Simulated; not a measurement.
**Run report: BH3O3, geometry relaxation**

The run: geometry relaxation of BH3O3. Method and program: RKS PBE0-D4/def2-TZVP.

Figures and captions count atoms from 1; the log counts them from 0 in places.

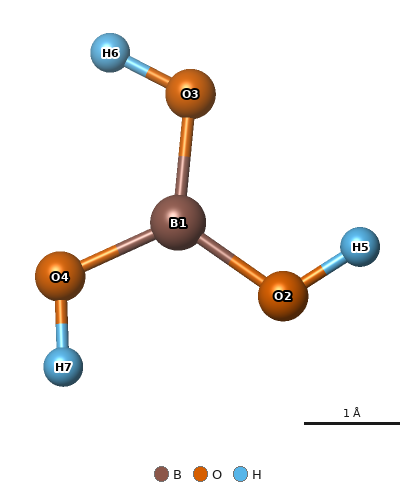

The starting structure (ball-and-stick view, seen on its broad side; atoms are numbered from 1 in the order of the input). Bond lengths as drawn: B–O 1.36 to 1.37 Å and H–O 0.96 Å.

Input:
```yaml
crystal:
  periodic: [false, false, false]
  atoms:
    - {symbol: B, position_ang: [-0.433205, -1.602828, -0.207275]}
    - {symbol: O, position_ang: [-1.613509, -0.983674, 0.080858]}
    - {symbol: O, position_ang: [0.752376, -0.956327, 0.017376]}
    - {symbol: O, position_ang: [-0.425654, -2.867711, -0.721617]}
    - {symbol: H, position_ang: [-1.483185, -0.098996, 0.434071]}
    - {symbol: H, position_ang: [1.510757, -1.490359, -0.228657]}
    - {symbol: H, position_ang: [-1.311849, -3.217654, -0.835970]}
basis:
  gaussian: {orbitals: def2-TZVP}
hamiltonian: {xc: pbe0, dispersion: d4}
relax: {f_tol: 0.005, max_steps: 200}
```

Hardware: 8 threads of Arm Neoverse V1, 23 GiB of memory available, shared host.

Launch command:
```bash
dft run in.yaml --threads 8 --pin off --events-out ev --progress --plain --max-ram 19148MiB
```

Log:
```
Functional definition: PBE0
  name "PBE0"
  cite "Adamo & Barone, J. Chem. Phys. 110, 6158 (1999) doi:10.1063/1.478522"
  cite "Perdew, Burke & Ernzerhof, Phys. Rev. Lett. 77, 3865 (1996) doi:10.1103/PhysRevLett.77.3865"
  parent pbe
  parameter a = 0.25
  parameter kappa = 0.804
  parameter beta = 0.06672455060314922
  exchange = (1 - a)*pbe_x(kappa = kappa, mu = beta*pi^2/3) + a*exact_x
  correlation = pbe_c(beta = beta)
754 factors; their error is unknown
mean field evaluation 1: about -6857.1990 eV, gradient 7.7e1 eV
mean field evaluation 2: about -6849.1419 eV, gradient 1.0e2 eV
mean field evaluation 4: about -6866.2623 eV, gradient 1.4e0 eV
mean field evaluation 8: about -6866.2809 eV, gradient 3.5e-1 eV
mean field evaluation 16: about -6866.2810 eV, gradient 3.4e-5 eV
mean field -6866.28100098 eV, -252.3311726537 hartree, gradient 3.4e-5 eV, S^2 0.000000; 0 other end points of the search recorded, 0 dependent functions left out
the calculation of the forces begins
reference -6866.28102605 eV, -252.3311735750 hartree; 16, 16 occupied and 126, 126 virtual orbitals, 754 factors
relax step   1: F+E_penalty+E_count = -6866.35062746 eV  Δ(F+E_penalty+E_count) = +0.000e0 eV  max|allowed force component| = 2.155e-1 eV/Å  Δτ_max = 0.0000 Å  (25 SCF iters, accepted)
these checks for a lower state are left out or cut short: starts, cluster_reference, orbital_swaps, neighbouring_geometries, increment
754 factors; their error is unknown
mean field -6866.28139683 eV, -252.3311872006 hartree, gradient 1.4e-5 eV, S^2 0.000000; 0 other end points of the search recorded, 0 dependent functions left out
the calculation of the forces begins
reference -6866.28142189 eV, -252.3311881216 hartree; 16, 16 occupied and 126, 126 virtual orbitals, 754 factors
relax step   2: F+E_penalty+E_count = -6866.35102429 eV  Δ(F+E_penalty+E_count) = -3.968e-4 eV  max|allowed force component| = 1.136e-1 eV/Å  Δτ_max = 0.0022 Å  (30 SCF iters, accepted)
these checks for a lower state are left out or cut short: starts, cluster_reference, orbital_swaps, neighbouring_geometries, increment
754 factors; their error is unknown
mean field -6866.28149079 eV, -252.3311906539 hartree, gradient 1.4e-5 eV, S^2 0.000000; 0 other end points of the search recorded, 0 dependent functions left out
the calculation of the forces begins
reference -6866.28151585 eV, -252.3311915746 hartree; 16, 16 occupied and 126, 126 virtual orbitals, 754 factors
relax step   3: F+E_penalty+E_count = -6866.35111927 eV  Δ(F+E_penalty+E_count) = -9.498e-5 eV  max|allowed force component| = 2.679e-2 eV/Å  Δτ_max = 0.0029 Å  (31 SCF iters, accepted)
these checks for a lower state are left out or cut short: starts, cluster_reference, orbital_swaps, neighbouring_geometries, increment
754 factors; their error is unknown
mean field evaluation 32: about -6866.2668 eV, gradient 1.6e-4 eV
mean field -6866.28152674 eV, -252.3311919749 hartree, gradient 1.4e-5 eV, S^2 0.000000; 0 other end points of the search recorded, 0 dependent functions left out
the calculation of the forces begins
reference -6866.28155180 eV, -252.3311928957 hartree; 16, 16 occupied and 126, 126 virtual orbitals, 754 factors
relax step   4: F+E_penalty+E_count = -6866.35115512 eV  Δ(F+E_penalty+E_count) = -3.585e-5 eV  max|allowed force component| = 1.234e-3 eV/Å  Δτ_max = 0.0019 Å  (31 SCF iters, accepted)
```

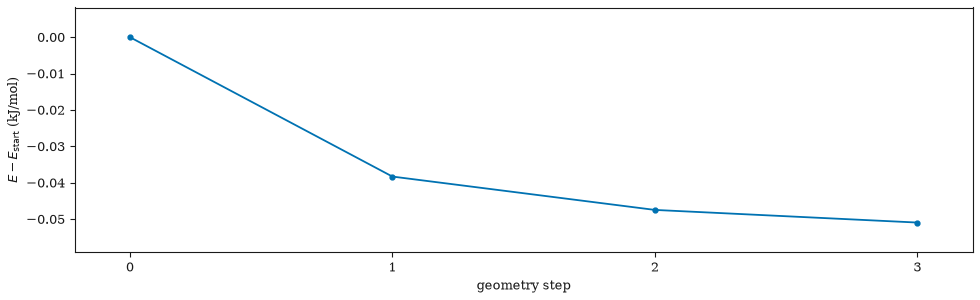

Progress of the relaxation, step by step (the first geometry is step 0 here and step 1 in the log). After 3 geometry steps the energy has fallen by 0.05 kJ/mol. The largest force component goes from 0.22 to 0.0012 eV/Å. B1 moves most after the best rigid fit: 0.004 Å. By element the largest moves are B 0.004 Å, H 0.004 Å, O 0.002 Å. (Atoms are counted from 1 in the order of the input.)

```
754 factors; their error is unknown
mean field -6866.28152674 eV, -252.3311919749 hartree, gradient 1.4e-5 eV, S^2 0.000000; 1 other end points of the search recorded, 0 dependent functions left out
the calculation of the forces begins
reference -6866.28155180 eV, -252.3311928957 hartree; 16, 16 occupied and 126, 126 virtual orbitals, 754 factors
Total energy: -6866.35118018 eV, -252.3337516916 hartree
Atom 0 at    -0.429192    -1.602501    -0.208702 Å, force    -0.000322     0.000143    -0.000094 eV/Å
Atom 1 at    -1.612768    -0.984609     0.080358 Å, force     0.001234    -0.000082    -0.000063 eV/Å
Atom 2 at     0.752309    -0.954523     0.015770 Å, force    -0.000928    -0.000626    -0.000234 eV/Å
Atom 3 at    -0.427098    -2.868371    -0.722269 Å, force     0.000037     0.000387     0.000170 eV/Å
Atom 4 at    -1.483923    -0.102038     0.434109 Å, force    -0.000268    -0.000130     0.000006 eV/Å
Atom 5 at     1.510935    -1.489914    -0.226118 Å, force     0.000150     0.000124     0.000103 eV/Å
Atom 6 at    -1.314532    -3.215593    -0.834363 Å, force     0.000097     0.000185     0.000112 eV/Å
Dipole moment:    -0.000006    -0.000020    -0.000074 e Å
```

Trajectory as extended XYZ (Å, eV, eV/Å), 4 frames, from step=1 to step=4:
```
7
Properties=species:S:1:pos:R:3:forces:R:3 step=1 energy=-6866.35063
B    -0.4332   -1.6028   -0.2073    0.2155   0.0263  -0.0037
O    -1.6135   -0.9837    0.0809   -0.0574   0.1156   0.0518
O     0.7524   -0.9563    0.0174   -0.0841  -0.0114  -0.0051
O    -0.4257   -2.8677   -0.7216   -0.0481  -0.0247  -0.0062
H    -1.4832   -0.0990    0.4341   -0.0111  -0.0950  -0.0368
H     1.5108   -1.4904   -0.2287   -0.0191  -0.0050   0.0030
H    -1.3118   -3.2177   -0.8360    0.0043  -0.0059  -0.0030
7
Properties=species:S:1:pos:R:3:forces:R:3 step=2 energy=-6866.35102
B    -0.4316   -1.6022   -0.2086    0.1136   0.0035   0.0089
O    -1.6130   -0.9836    0.0810   -0.0371   0.0329   0.0109
O     0.7521   -0.9554    0.0166   -0.0458  -0.0025  -0.0058
O    -0.4263   -2.8681   -0.7218   -0.0269  -0.0061  -0.0056
H    -1.4830   -0.1005    0.4342   -0.0025  -0.0220  -0.0082
H     1.5103   -1.4903   -0.2272   -0.0041  -0.0049   0.0001
H    -1.3128   -3.2174   -0.8354    0.0028  -0.0009  -0.0005
7
Properties=species:S:1:pos:R:3:forces:R:3 step=3 energy=-6866.35112
B    -0.4294   -1.6031   -0.2069   -0.0088   0.0101  -0.0268
O    -1.6128   -0.9839    0.0806   -0.0005  -0.0222   0.0007
O     0.7519   -0.9544    0.0156    0.0063  -0.0014   0.0097
O    -0.4269   -2.8682   -0.7223   -0.0010  -0.0022   0.0089
H    -1.4834   -0.1015    0.4337    0.0017   0.0130   0.0057
H     1.5102   -1.4901   -0.2266    0.0029   0.0002   0.0001
H    -1.3138   -3.2164   -0.8354   -0.0008   0.0024   0.0017
7
Properties=species:S:1:pos:R:3:forces:R:3 step=4 energy=-6866.35116
B    -0.4292   -1.6025   -0.2087   -0.0003   0.0001  -0.0001
O    -1.6128   -0.9846    0.0804    0.0012  -0.0001  -0.0001
O     0.7523   -0.9545    0.0158   -0.0009  -0.0006  -0.0002
O    -0.4271   -2.8684   -0.7223    0.0000   0.0004   0.0002
H    -1.4839   -0.1020    0.4341   -0.0003  -0.0001   0.0000
H     1.5109   -1.4899   -0.2261    0.0001   0.0001   0.0001
H    -1.3145   -3.2156   -0.8344    0.0001   0.0002   0.0001
```

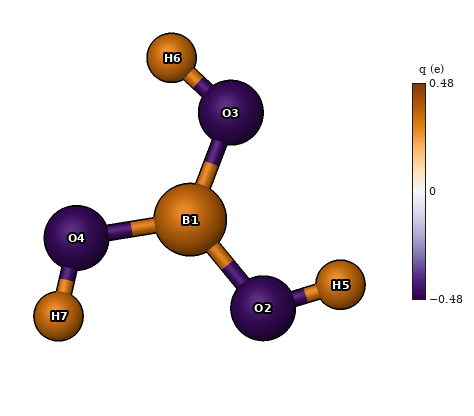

Mulliken charges, as the colour of each atom (ball-and-stick view, seen on its broad side; atoms are numbered from 1 in the order of the input; Mulliken charges depend strongly on the basis). By element: B +0.35, O −0.45 and H +0.34 e.

Summary:

| quantity | value |
| --- | --- |
| outcome | converged |
| total energy | −6866.3512 eV |
| mean-field energy | −6866.2816 eV |
| dispersion energy | −0.0696 eV |
| SCF solution under orbital rotations | stable |
| largest force (length of the vector) at the end | 0.001 eV/Å |
| dipole moment | 0.00 D |
| wall time | 3.3 s (CPU time 22 s) |
| peak memory | 0.54 GiB |
